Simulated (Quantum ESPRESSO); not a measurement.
# Angle-resolved view of monolayer T-MgI2, strain +4 %, part 2 of 3

Aim: the bands that angle-resolved photoemission would see on monolayer T-MgI2, strain +4 %, and the vacuum level. Spin–orbit coupling is left out of the bands unless a step names it.

Quantum ESPRESSO 7.5; DFT, PBEsol, plane waves, ultrasoft GBRV pseudopotentials, scalar-relativistic.

So far, gap on the k-mesh (eV): step 2 (relaxing the atoms) 3.72.

### Step 3. Self-consistent run

The self-consistent run comes first.

scf.in

```
&control
  calculation = 'scf'
  prefix = 'pes'
  outdir = './tmp'
  pseudo_dir = './pp'
  tprnfor = .true.
/
&system
  ibrav = 0
  nat = 3
  ntyp = 2
  ecutwfc = 40.0
  ecutrho = 200.0
  occupations = 'smearing'
  nbnd = 20
  smearing = 'fd'
  degauss = 0.00147
/
&electrons
  conv_thr = 1.8e-08
  mixing_beta = 0.3
  electron_maxstep = 120
  mixing_mode = 'local-TF'
/
ATOMIC_SPECIES
I 126.9045 i_pbesol_v1.uspp.F.UPF
Mg 24.3050 mg_pbesol_v1.4.uspp.F.UPF
CELL_PARAMETERS angstrom
 4.305600080 0.000000000 0.000000000
 -2.152800040 3.728757310 0.000000000
 0.000000000 0.000000000 18.440002510
ATOMIC_POSITIONS crystal
I 0.333333330 0.666666670 0.586462120
Mg 0.000000000 0.000000000 0.500000000
I 0.666666670 0.333333330 0.413537880
K_POINTS automatic
6 6 1 0 0 0
```

Started as:

```sh
OMP_NUM_THREADS=1 mpirun -n 4 pw.x -nk 4 -in scf.in > scf.out
```

Log:

```text
[banner, memory and clock lines left out]
Program PWSCF v.7.5 starts

          URL

     Message from routine setup:
     using ibrav=0 with symmetry is DISCOURAGED, use correct ibrav instead

     G-vector sticks info

     bravais-lattice index     =            0
     lattice parameter (alat)  =       8.1364  a.u.
     unit-cell volume          =    1997.8155 (a.u.)^3
     number of atoms/cell      =            3
     number of atomic types    =            2
     number of electrons       =        24.00
     number of Kohn-Sham states=           20
     kinetic-energy cutoff     =      40.0000  Ry
     charge density cutoff     =     200.0000  Ry
     scf convergence threshold =      1.8E-08
     mixing beta               =       0.3000
     number of iterations used =            8  local-TF  mixing
     Exchange-correlation= SLA  PW   PSX  PSC
                           (   1   4  10   8   0   0   0)

     celldm(1)=   8.136405  celldm(2)=   0.000000  celldm(3)=   0.000000
     celldm(4)=   0.000000  celldm(5)=   0.000000  celldm(6)=   0.000000

     crystal axes: (cart. coord. in units of alat)
               a(1) = (   1.000000   0.000000   0.000000 )
               a(2) = (  -0.500000   0.866025   0.000000 )
               a(3) = (   0.000000   0.000000   4.282795 )

     reciprocal axes: (cart. coord. in units 2 pi/alat)
               b(1) = (  1.000000  0.577351 -0.000000 )
               b(2) = (  0.000000  1.154701  0.000000 )
               b(3) = (  0.000000 -0.000000  0.233492 )

     PseudoPot. # 1 for I  read from file:
     ./pp/i_pbesol_v1.uspp.F.UPF
     Pseudo is Ultrasoft + core correction, Zval =  7.0
     Generated by new atomic code, or converted to UPF format
     Using radial grid of  893 points,  6 beta functions with:
                l(1) =   0
                l(2) =   0
                l(3) =   1
                l(4) =   1
                l(5) =   2
                l(6) =   2
     Q(r) pseudized with  8 coefficients,  rinner =    1.500   1.500   1.500
                                                       1.500   1.500

     PseudoPot. # 2 for Mg read from file:
     ./pp/mg_pbesol_v1.4.uspp.F.UPF
     Pseudo is Ultrasoft, Zval = 10.0
     Generated by new atomic code, or converted to UPF format
     Using radial grid of  821 points,  7 beta functions with:
                l(1) =   0
                l(2) =   0
                l(3) =   0
                l(4) =   1
                l(5) =   1
                l(6) =   2
                l(7) =   2
     Q(r) pseudized with  8 coefficients,  rinner =    1.200   1.200   1.200
                                                       1.200   1.200

     atomic species   valence    mass     pseudopotential
     I                 7.00   126.90450     I ( 1.00)
     Mg               10.00    24.30500     Mg( 1.00)

     12 Sym. Ops., with inversion, found

   Cartesian axes

     site n.     atom                  positions (alat units)
         1        I      tau(   1) = (  -0.0000000   0.5773500   2.5116970  )
         2        Mg     tau(   2) = (   0.0000000   0.0000000   2.1413975  )
         3        I      tau(   3) = (   0.5000000   0.2886750   1.7710980  )

     number of k points=     7  Fermi-Dirac smearing, width (Ry)=  0.0015
                       cart. coord. in units 2pi/alat
        k(    1) = (   0.0000000   0.0000000   0.0000000), wk =   0.0555556
        k(    2) = (   0.0000000   0.1924502   0.0000000), wk =   0.3333333
        k(    3) = (   0.0000000   0.3849004   0.0000000), wk =   0.3333333
        k(    4) = (   0.0000000  -0.5773505   0.0000000), wk =   0.1666667
        k(    5) = (   0.1666667   0.2886753   0.0000000), wk =   0.3333333
        k(    6) = (   0.1666667   0.4811254   0.0000000), wk =   0.6666667
        k(    7) = (   0.3333333   0.5773505   0.0000000), wk =   0.1111111

     Dense  grid:    95497 G-vectors     FFT dimensions: (  40,  40, 160)

     Smooth grid:    68469 G-vectors     FFT dimensions: (  36,  36, 144)

     Check: negative core charge=   -0.000002

     Initial potential from superposition of free atoms

     starting charge      23.6996, renormalised to      24.0000

     negative rho (up, down):  4.714E-04 0.000E+00
     Starting wfcs are   13 randomized atomic wfcs +    7 random wfcs

     per-process dynamical memory:    69.7 Mb

     Self-consistent Calculation

     iteration #  1     ecut=    40.00 Ry     beta= 0.30
     Davidson diagonalization with overlap
     ethr =  1.00E-02,  avg # of iterations =  7.9

     Threshold (ethr) on eigenvalues was too large:
     Diagonalizing with lowered threshold

     Davidson diagonalization with overlap
     ethr =  2.98E-04,  avg # of iterations =  3.4

     negative rho (up, down):  2.358E-04 0.000E+00

     total energy              =    -255.62789913 Ry
     estimated scf accuracy    <       0.07165745 Ry

     iteration #  2     ecut=    40.00 Ry     beta= 0.30
     Davidson diagonalization with overlap
     ethr =  2.99E-04,  avg # of iterations =  1.0

     negative rho (up, down):  2.972E-05 0.000E+00

     total energy              =    -255.59546258 Ry
     estimated scf accuracy    <       0.05123833 Ry

     iteration #  3     ecut=    40.00 Ry     beta= 0.30
     Davidson diagonalization with overlap
     ethr =  2.13E-04,  avg # of iterations =  3.3

     negative rho (up, down):  1.069E-05 0.000E+00

     total energy              =    -255.60216594 Ry
     estimated scf accuracy    <       0.00384916 Ry

     iteration #  4     ecut=    40.00 Ry     beta= 0.30
     Davidson diagonalization with overlap
     ethr =  1.60E-05,  avg # of iterations =  4.4

     negative rho (up, down):  5.467E-05 0.000E+00

     total energy              =    -255.60236466 Ry
     estimated scf accuracy    <       0.00064717 Ry

     iteration #  5     ecut=    40.00 Ry     beta= 0.30
     Davidson diagonalization with overlap
     ethr =  2.70E-06,  avg # of iterations =  4.9

     negative rho (up, down):  4.247E-04 0.000E+00

     total energy              =    -255.60246246 Ry
     estimated scf accuracy    <       0.00007584 Ry

     iteration #  6     ecut=    40.00 Ry     beta= 0.30
     Davidson diagonalization with overlap
     ethr =  3.16E-07,  avg # of iterations =  2.4

     negative rho (up, down):  6.665E-04 0.000E+00

     total energy              =    -255.60246699 Ry
     estimated scf accuracy    <       0.00001600 Ry

     iteration #  7     ecut=    40.00 Ry     beta= 0.30
     Davidson diagonalization with overlap
     ethr =  6.66E-08,  avg # of iterations =  2.6

     negative rho (up, down):  4.750E-04 0.000E+00

     total energy              =    -255.60246938 Ry
     estimated scf accuracy    <       0.00000373 Ry

     iteration #  8     ecut=    40.00 Ry     beta= 0.30
     Davidson diagonalization with overlap
     ethr =  1.55E-08,  avg # of iterations =  1.7

     negative rho (up, down):  3.456E-04 0.000E+00

     total energy              =    -255.60246889 Ry
     estimated scf accuracy    <       0.00000147 Ry

     iteration #  9     ecut=    40.00 Ry     beta= 0.30
     Davidson diagonalization with overlap
     ethr =  6.11E-09,  avg # of iterations =  2.0

     negative rho (up, down):  1.183E-04 0.000E+00

     total energy              =    -255.60246904 Ry
     estimated scf accuracy    <       0.00000049 Ry

     iteration # 10     ecut=    40.00 Ry     beta= 0.30
     Davidson diagonalization with overlap
     ethr =  2.05E-09,  avg # of iterations =  2.6

     negative rho (up, down):  1.014E-04 0.000E+00

     total energy              =    -255.60246917 Ry
     estimated scf accuracy    <       0.00000003 Ry

     iteration # 11     ecut=    40.00 Ry     beta= 0.30
     Davidson diagonalization with overlap
     ethr =  1.43E-10,  avg # of iterations =  3.7

     negative rho (up, down):  9.507E-05 0.000E+00

     total energy              =    -255.60246920 Ry
     estimated scf accuracy    <       0.00000003 Ry

     iteration # 12     ecut=    40.00 Ry     beta= 0.30
     Davidson diagonalization with overlap
     ethr =  1.41E-10,  avg # of iterations =  2.0

     negative rho (up, down):  8.929E-05 0.000E+00

     End of self-consistent calculation

          k = 0.0000 0.0000 0.0000 (  8525 PWs)   bands (ev):

   -78.0849 -45.0412 -45.0333 -45.0333 -14.9823 -14.4009  -5.9517  -3.7178
    -3.7178  -3.6118  -3.3922  -3.3922   0.5150   1.3661   2.6571   2.8974
     3.1477   3.1477   3.6659   4.6682

          k = 0.0000 0.1925 0.0000 (  8530 PWs)   bands (ev):

   -78.0849 -45.0412 -45.0334 -45.0333 -14.8681 -14.3481  -5.8987  -4.6216
    -4.0040  -3.9928  -3.4976  -3.4258   1.1530   2.0067   2.6937   2.9623
     3.2261   3.6009   3.9512   4.2696

          k = 0.0000 0.3849 0.0000 (  8536 PWs)   bands (ev):

   -78.0848 -45.0411 -45.0337 -45.0334 -14.6001 -14.2587  -6.1971  -5.5928
    -4.5009  -4.3808  -3.5938  -3.5905   0.6949   2.2049   2.9597   3.7298
     3.9159   4.1438   4.4905   4.8683

          k = 0.0000-0.5774 0.0000 (  8562 PWs)   bands (ev):

   -78.0848 -45.0411 -45.0339 -45.0334 -14.4168 -14.2496  -6.5899  -5.8995
    -4.5397  -4.3714  -3.7571  -3.6877   0.3307   2.1915   2.7078   3.7186
     4.1786   5.1003   5.1788   5.4936

          k = 0.1667 0.2887 0.0000 (  8516 PWs)   bands (ev):

   -78.0848 -45.0411 -45.0336 -45.0334 -14.6754 -14.2762  -5.9897  -5.2560
    -4.8382  -3.9990  -3.9003  -3.4746   1.3391   2.7713   2.8921   3.1807
     3.7694   3.8413   4.2184   4.3534

          k = 0.1667 0.4811 0.0000 (  8531 PWs)   bands (ev):

   -78.0848 -45.0411 -45.0338 -45.0335 -14.4291 -14.2386  -6.3842  -5.7248
    -5.0500  -4.4712  -3.9611  -3.6087   1.0203   2.9390   3.2384   3.4626
     4.1293   4.5738   5.0418   5.3108

          k = 0.3333 0.5774 0.0000 (  8520 PWs)   bands (ev):

   -78.0848 -45.0411 -45.0337 -45.0337 -14.2846 -14.2846  -6.3015  -5.5745
    -5.5745  -4.9319  -3.7936  -3.7936   1.3126   3.5215   3.5215   4.2834
     4.8240   4.8252   4.8252   5.2017

     the Fermi energy is    -2.1794 ev

!    total energy              =    -255.60246921 Ry
     estimated scf accuracy    <          8.9E-10 Ry
     smearing contrib. (-TS)   =       0.00000000 Ry
     internal energy E=F+TS    =    -255.60246921 Ry

     The total energy is F=E-TS. E is the sum of the following terms:
     one-electron contribution =    -522.36828976 Ry
     hartree contribution      =     259.40319565 Ry
     xc contribution           =    -112.39486397 Ry
     ewald contribution        =     119.75748886 Ry

     convergence has been achieved in  12 iterations

     negative rho (up, down):  8.929E-05 0.000E+00

     Forces acting on atoms (cartesian axes, Ry/au):

     atom    1 type  1   force =     0.00000000    0.00000000    0.00167598
     atom    2 type  2   force =     0.00000000    0.00000000    0.00000000
     atom    3 type  1   force =     0.00000000    0.00000000   -0.00167598

     Total force =     0.002370     Total SCF correction =     0.000019

     XML data file, charge density, pseudopotentials, collected wavefunctions

                                        0.00s GPU  (     106 calls)
```

It took 40 s on 4 MPI ranks of Intel Xeon at 2.70GHz, shared host; 2.6 min of CPU time.

Numbers from this step:

| Item | Value |
| --- | --- |
| free energy | -3477.6488 eV |

### Step 4. Planar potential and vacuum level

pp.x writes the bare plus Hartree potential and average.x takes its planar mean, whose flat part in the vacuum is the vacuum level.

pp.in

```
&inputpp
  prefix = 'pes'
  outdir = './tmp'
  filplot = 'v.dat'
  plot_num = 11
/
```

average.in

```
1
v.dat
1.0
400
3
3.779
```

Started as:

```sh
OMP_NUM_THREADS=1 pp.x -in pp.in > pp.out
OMP_NUM_THREADS=1 average.x < average.in > average.out
```

Log:

```text
[banner, memory and clock lines left out]
Program POST-PROC v.7.5 starts

          URL

     ./tmp/pes.save/

     IMPORTANT: XC functional enforced from input :
     Exchange-correlation= PBESOL
                           (   1   4  10   8   0   0   0)
     Any further DFT definition will be discarded
     Please, verify this is what you really want

     G-vector sticks info

     Check: negative core charge=   -0.000002

     negative rho (up, down):  8.929E-05 0.000E+00

     Calling punch_plot, plot_num =  11
     Writing data to file  v.dat
     Message from routine chdens:
     namelist plot not found or invalid, exiting
```

Run time: 4.8 s. Hardware: 1 MPI rank.

This step gave:

```yaml
ionisation_potential_upper_face: 6.710 eV
upper_vacuum_level_less_the_lowest_empty_level_kohn_sham_affinity: 2.987 eV
ionisation_potential_lower_face: 6.710 eV
```

From the valence-band maximum. The planar mean, electrostatic potential by z:

```
z (Å)  planar mean, electrostatic potential (eV)
    0                                       6.71
    1                                       6.71
    2                                       6.71
    3                                       6.71
    4                                       6.71
    5                                       6.69
    6                                       6.31
    7                                      -1.29
    8                                      -6.94
    9                                      -2.47
   10                                      -1.27
   11                                      -8.36
   12                                       5.21
   13                                       6.63
   14                                       6.71
   15                                       6.71
   16                                       6.71
   17                                       6.71
   18                                       6.71
```

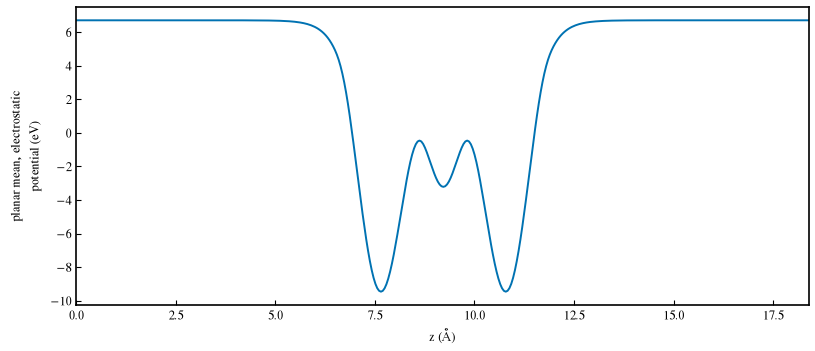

Planar mean, electrostatic potential, plotted against z.

(Part 2 of 3 ends here.)

[Logs are printed without paths, hosts, clocks, repeated set-up lines and the standing remarks that a program may print on its own settings, such as how far it seeks lower states.]

[Hosts, paths, dates, database ids (printed as entryN), source tags and the programs' standing remarks are cut or masked in the printed files.]

[Maps of the electrostatic potential energy from the unnamed code leave out the sawtooth potential of an applied field or a dipole correction, so their vacuum need not be flat; work functions include it.]
